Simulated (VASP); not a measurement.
# Atomic motion in the optical modes of CoSi₂

CoSi₂ (space group Fm3̄m, No. 225). The arrows show how the atoms move in one of the vibrations at the zone centre; half a period later all arrows turn round. Modes computed with r²SCAN in VASP (12 × 12 × 12 k-points), at the computed lattice constants.

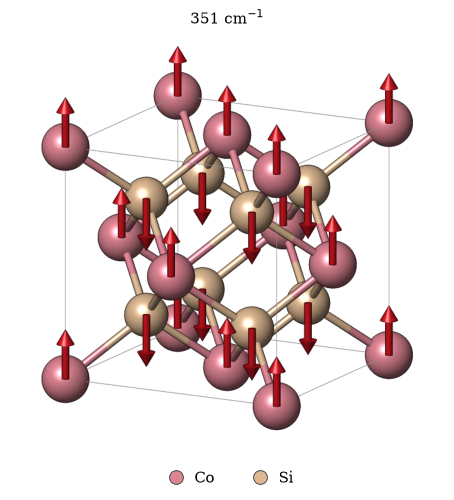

The mode at 351 cm⁻¹ is threefold, so the motion can also point elsewhere; in it Si has 51 % of the kinetic energy.

The run is spin-polarised.

Run time: 16 min on 8 MPI ranks of AMD EPYC 7R43 (Zen 3), shared host (VASP, finite displacements, r2SCAN, spin-polarised, CoSi2, 3 atoms, k-mesh 12×12×12, cutoff 450 eV).
